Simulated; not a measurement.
# Collinear magnetic orders of CrWN2, part 2 of 2

Does CrWN2 prefer parallel or opposed moments?

Plane-wave spin-polarised DFT; first run at PBEsol with U = 3.5 eV on Cr d; each input names its own settings.

So far, largest site moment (μB): step 2 (order 1, typed as ferro +) 2.92; step 3 (run 2 (antiferro q=(0,1/2,1/2) +−)) 2.85.

## 4. Order 3, typed as antiferro q=(1/2,1/2,1/2) +−

Level of this step: PBEsol with U = 3.5 eV on Cr d; plane-wave spin-polarised DFT, collinear, PAW, self-consistent single point; PAW set soft_1.

The density is converged from the given moments; the state reached depends on that start.

To compare like with like, the orbital state of the lowest run so far is carried over.

The cell is doubled to 8 atoms to hold this order.

This run holds the same structure in another cell (a 5.579 → 11.158 Å, b 11.158 → 10.786 Å, α 14.8 → 15.2°, β 26.0 → 14.8°, γ 29.7 → 14.8°).

input.yaml reads:

```yaml
crystal:
  lattice:
    - [2.8569137122, 1.6494399008, 10.6590939152]
    - [0.0, 1.6494399008, 10.6590939152]
    - [1.4284568561, -0.8247199504, 10.6590939152]
  atoms:
    - { symbol: Cr, position: [0.583953, 0.832094, 0.832094], spin: 3.0 }
    - { symbol: Cr, position: [0.083953, 0.832094, 0.832094], spin: -3.0 }
    - { symbol: W, position: [0.500806, 0.998388, 0.998388] }
    - { symbol: W, position: [0.000806, 0.998388, 0.998388] }
    - { symbol: "N", position: [0.7915245, 0.416951, 0.416951] }
    - { symbol: "N", position: [0.2915245, 0.416951, 0.416951] }
    - { symbol: "N", position: [0.876316, 0.247368, 0.247368] }
    - { symbol: "N", position: [0.376316, 0.247368, 0.247368] }
magnetization:
  spin_polarized: true
kpoints:
  mp_grid: { grid: [6, 12, 12] }
hamiltonian:
  xc: pbesol
  hubbard:
    occupation_matrices:
      a0_more:
        matrix:
          - [0.9539, -0.0014, -0.0008, 0.0043, 0.0075]
          - [-0.0014, 0.7469, 0.0509, 0.0371, -0.153]
          - [-0.0008, 0.0509, 0.6881, -0.1958, 0.0371]
          - [0.0043, 0.0371, -0.1958, 0.8349, 0.0336]
          - [0.0075, -0.153, 0.0371, 0.0336, 0.8737]
      a0_less:
        matrix:
          - [0.1269, 0.0034, 0.002, 0.0026, 0.0045]
          - [0.0034, 0.1691, -0.0041, 0.0028, 0.0619]
          - [0.002, -0.0041, 0.1739, 0.0587, 0.0028]
          - [0.0026, 0.0028, 0.0587, 0.1215, 0.0005]
          - [0.0045, 0.0619, 0.0028, 0.0005, 0.1221]
    sites:
      - { site: 0, l: d, u_eff: 3.5, starting_ns: [{ spin: up, occupation_matrix: a0_more }, { spin: down, occupation_matrix: a0_less }] }
      - { site: 1, l: d, u_eff: 3.5, starting_ns: [{ spin: up, occupation_matrix: a0_less }, { spin: down, occupation_matrix: a0_more }] }
    projectors: ortho-atomic
  pseudopotentials: { kind: paw, paw: { folder: soft_1 }, xc_functional: pbe }
scf:
  occupations: { method: fermi_dirac, width: 0.05 }
  lower_state_search: "off"
checkpoint:
  write: ground.run
  compress: false
  write_wavefunctions: false
  write_every: 100000
```

Run with:

```console
$ dft run input.yaml --threads 4 --pin off --max-ram 8192MiB --backend cpu --events-out ev --progress --plain --runs-dir out
```

Numbers of over 12 decimals in the logs are rounded to 6 here.

The program printed:

```text
[...]
Free energy (F): -28726.249266 eV
[...]
Internal energy: -28726.230407 eV  (E = F + TS)
E sigma→0 (E₀):  -28726.239837 eV
Entropy (-TS):   -0.018859 eV (-2.357 meV/atom)
Fermi energy:    20.760515 eV
[...]
--- Specified on-site occupations, and those of the state reported ---
  electrons in the specified blocks: 9.6220 specified, 9.6248 found
[...]
Occupation matrices written to <dir>
[key lines of the parts left out:]
SCF converged after 18 iterations
Magnetization: -0.0000 μB (38.0000 up, 38.0000 down)
```

It took 2.1 min on 4 threads of Arm Neoverse V2, shared host; peak memory 2.7 GiB; 8.4 min of CPU time.

Site moment by atom:

| atom | site moment (μB) |
| --- | --- |
| Cr1 | 2.96 |
| Cr2 | -2.96 |
| W3 | -0.01 |
| W4 | 0.01 |
| N5 | 0.02 |
| N6 | -0.02 |
| N7 | -0.04 |
| N8 | 0.04 |

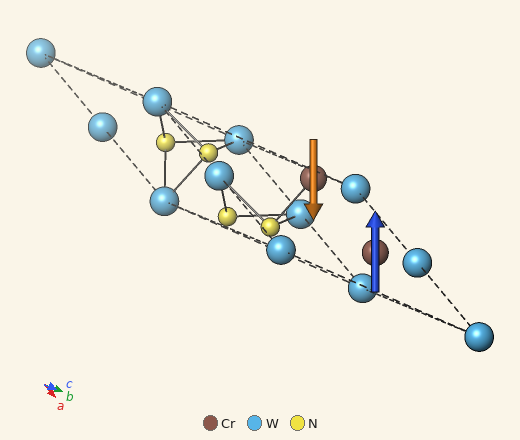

Site moment as arrows, the longest 2.96 μB. Up and down stand for the sign. Arrows give size and sign along the axis of quantisation, drawn up and down the page. The two directions have two colours. Bonds to atoms that aren't drawn are left out. Some periodic images of atoms are drawn too.

The run ends antiferromagnetic, with moments up to 2.96 μB, 0.106 meV an atom above the first run in free energy.

## 5. Start 4: antiferro q=(0,0,1/2) +−

To compare like with like, the orbital state of the lowest run so far is carried over.

This order needs a doubled cell of 8 atoms.

This run holds the same structure in another cell (a 11.158 → 5.579 Å, b 10.786 → 5.579 Å, c 10.786 → 11.158 Å, α 15.2 → 29.7°, β 14.8 → 29.7°, γ 14.8 → 29.7°).

input.yaml, the sections that differ from step 4:

```yaml
crystal:
  lattice:
    - [1.4284568561, 0.8247199504, 5.3295469576]
    - [-1.4284568561, 0.8247199504, 5.3295469576]
    - [0.0, -3.2988798016, 10.6590939152]
  atoms:
    - { symbol: Cr, position: [0.832094, 0.832094, 0.416047], spin: 3.0 }
    - { symbol: Cr, position: [0.832094, 0.832094, 0.916047], spin: -3.0 }
    - { symbol: W, position: [0.998388, 0.998388, 0.499194] }
    - { symbol: W, position: [0.998388, 0.998388, 0.999194] }
    - { symbol: "N", position: [0.416951, 0.416951, 0.2084755] }
    - { symbol: "N", position: [0.416951, 0.416951, 0.7084755] }
    - { symbol: "N", position: [0.247368, 0.247368, 0.123684] }
    - { symbol: "N", position: [0.247368, 0.247368, 0.623684] }
kpoints:
  mp_grid: { grid: [12, 12, 6] }
# magnetization, hamiltonian, scf, checkpoint: as in step 4
```

The program printed:

```text
[...]
Crystal: 8 atoms, lattice volume = 75.343 Å³
Basis set: ecut = 420 eV, 1487 PW (Γ), FFT grids on a1−a2, a2, −a1−a2+a3
Bands: 50, of which v1, the nominal top of the filled ones, is band 38 counted from 1 (37 counted from 0)
Symmetry: 1 space group operations
k-points: 436 of 864 (time reversal used)
[...]
Free energy (F): -28726.549273 eV
[...]
Internal energy: -28726.524592 eV  (E = F + TS)
E sigma→0 (E₀):  -28726.536932 eV
Entropy (-TS):   -0.024682 eV (-3.085 meV/atom)
Fermi energy:    20.539414 eV
[...]
--- Specified on-site occupations, and those of the state reported ---
  electrons in the specified blocks: 9.6220 specified, 9.6181 found
[...]
Occupation matrices written to <dir>
[key lines of the parts left out:]
SCF converged after 21 iterations
Magnetization: 0.0000 μB (38.0000 up, 38.0000 down)
```

The job ended after 73 s (4 threads; peak memory 2.3 GiB).

The run ends antiferromagnetic, with moments up to 2.85 μB, 37.4 meV an atom below the first run in free energy.

## 6. Run 5 (ferro +)

The same order again, its shells started from the orbital state of the lowest run.

input.yaml reads:

```yaml
crystal:
  lattice:
    - [1.4284568561, 0.8247199504, 5.3295469576]
    - [-1.4284568561, 0.8247199504, 5.3295469576]
    - [0.0, -1.6494399008, 5.3295469576]
  atoms:
    - { symbol: Cr, position: [0.832094, 0.832094, 0.832094], spin: 3.0 }
    - { symbol: W, position: [0.998388, 0.998388, 0.998388] }
    - { symbol: "N", position: [0.416951, 0.416951, 0.416951] }
    - { symbol: "N", position: [0.247368, 0.247368, 0.247368] }
magnetization:
  spin_polarized: true
kpoints:
  mp_grid: { grid: [12, 12, 12] }
hamiltonian:
  xc: pbesol
  hubbard:
    occupation_matrices:
      a0_more:
        matrix:
          - [0.9539, -0.0014, -0.0008, 0.0043, 0.0075]
          - [-0.0014, 0.7469, 0.0509, 0.0371, -0.153]
          - [-0.0008, 0.0509, 0.6881, -0.1958, 0.0371]
          - [0.0043, 0.0371, -0.1958, 0.8349, 0.0336]
          - [0.0075, -0.153, 0.0371, 0.0336, 0.8737]
      a0_less:
        matrix:
          - [0.1269, 0.0034, 0.002, 0.0026, 0.0045]
          - [0.0034, 0.1691, -0.0041, 0.0028, 0.0619]
          - [0.002, -0.0041, 0.1739, 0.0587, 0.0028]
          - [0.0026, 0.0028, 0.0587, 0.1215, 0.0005]
          - [0.0045, 0.0619, 0.0028, 0.0005, 0.1221]
    sites:
      - { site: 0, l: d, u_eff: 3.5, starting_ns: [{ spin: up, occupation_matrix: a0_more }, { spin: down, occupation_matrix: a0_less }] }
    projectors: ortho-atomic
  pseudopotentials: { kind: paw, paw: { folder: soft_1 }, xc_functional: pbe }
scf:
  occupations: { method: fermi_dirac, width: 0.05 }
  lower_state_search: "off"
checkpoint:
  write: ground.run
  compress: false
  write_wavefunctions: false
  write_every: 100000
```

The program printed:

```text
[...]
Crystal: 4 atoms, lattice volume = 37.672 Å³
Basis set: ecut = 420 eV, 749 PW (Γ), FFT grids on a1−a3, a2−a3, a3
Bands: 25, of which v1, the nominal top of the filled ones, is band 19 counted from 1 (18 counted from 0)
Symmetry: 1 space group operations
k-points: 868 of 1728 (time reversal used)
[...]
Free energy (F): -14363.125058 eV
[...]
Internal energy: -14363.113436 eV  (E = F + TS)
E sigma→0 (E₀):  -14363.119247 eV
Entropy (-TS):   -0.011622 eV (-2.905 meV/atom)
Fermi energy:    20.720037 eV
[...]
--- Specified on-site occupations, and those of the state reported ---
  electrons in the specified blocks: 4.8110 specified, 4.8040 found
[...]
Occupation matrices written to <dir>
[key lines of the parts left out:]
SCF converged after 19 iterations
Magnetization: 3.7003 μB (20.8501 up, 17.1499 down)
```

The job ended after 67 s (4 threads; peak memory 1.8 GiB; 4.3 min of CPU time).

The run ends ferromagnetic, with moments up to 2.92 μB.

It ends on the same state as the earlier run of this order.

## 7. Ranking

Lowest of the starts tried; no proof of the ground state. Ranking, by row:

| typed order | final state | order kept | energy over the lowest (meV an atom) | energy (meV a magnetic atom) | largest moment (μB) | net moment (μB a cell) | atoms |
| --- | --- | --- | --- | --- | --- | --- | --- |
| antiferro q=(0,1/2,1/2) +- | antiferromagnetic | yes | 0 | 0 | 2.845 | 0 | 8 |
| antiferro q=(0,0,1/2) +- | antiferromagnetic | yes | 5.628 | 22.51 | 2.852 | 0 | 8 |
| ferro + | ferromagnetic | yes | 43.02 | 172.1 | 2.921 | 3.7 | 4 |
| antiferro q=(1/2,1/2,1/2) +- | antiferromagnetic | yes | 43.13 | 172.5 | 2.961 | 0 | 8 |

## 8. Outcome

```json
{"lowest state found": "antiferromagnetic (typed antiferro q=(0,1/2,1/2) +−)", "largest site moment in that state": "2.85 μB", "net moment a cell in that state": "0 μB", "next state": "antiferromagnetic, 22.5 meV a magnetic atom higher"}
```

**Reading.** Of the runs that finished, the antiferromagnetic state from the start «antiferro q=(0,1/2,1/2) +−» lies lowest, with moments up to 2.85 μB, 23 meV a magnetic atom below the next, another antiferromagnetic state. The moments on Cr change by no more than 4 % between the orders, so they keep their size.

**Limits.** Only free energies at a smearing of 0.05 eV are compared; with states at the Fermi level the differences shift at zero width. Only 4 distinct collinear end states were compared; further patterns, canted and longer-period orders are not in the ranking. The cell is a computed entry of a database, at its computed volume; whether it is the phase that this substance takes at low temperature was not checked, so the results belong to this structure alone. The program's own search for lower states was off in the run that this rests on.

[Logs and program files are shortened in this print: banners, set-up blocks, solver, clock and traceback lines can be left out without a mark of their own.]

[Logs are printed without paths, hosts, clocks, repeated set-up lines and the standing remarks that a program may print on its own settings, such as how far it seeks lower states.]

[Hosts, paths, dates, database ids (printed as entryN), source tags and the programs' standing remarks are cut or masked in the printed files.]

[Where a cell is said to come from a database of computed structures, the database is the Materials Project.]
